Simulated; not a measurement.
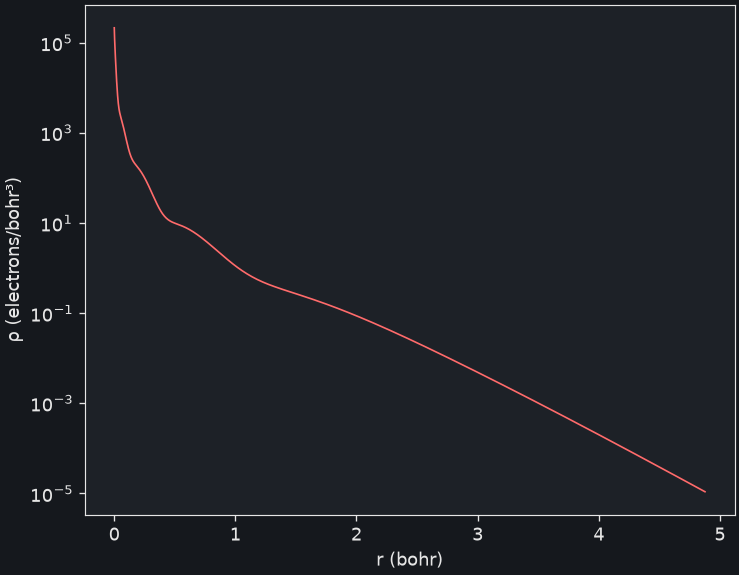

The La³⁺ ion; electrons: [Xe]. All numbers are computed, not measured: scalar-relativistic Kohn-Sham, PBE, spin-polarised, spherical densities, finite nucleus (the in-house radial solver).

```
Z 57
configuration [Xe] 6s0 4f0 5d0 6p0
relativity scalar-relativistic
functional pbe,pbe
spin polarised
nucleus finite rms 4.855 fm
c 137.035999084
```

The run was one of a batch (task.json lists them), launched with:
```bash
python run_ks.py task.json out
```

The plot shows the electron density ρ(r) on a logarithmic scale.

What does the plot show?

Answer. The density falls from 210000 electrons/bohr³ at the inner end (r = 0.00088 bohr) to 0.001 at r = 3.50 bohr, a common measure of the size of an atom or ion. The steps in the slope mark the shells; the radial density has its minima at 0.034, 0.14 and 0.45 bohr.

Cost: the run behind this took 0.31 s on one thread (processor not recorded).
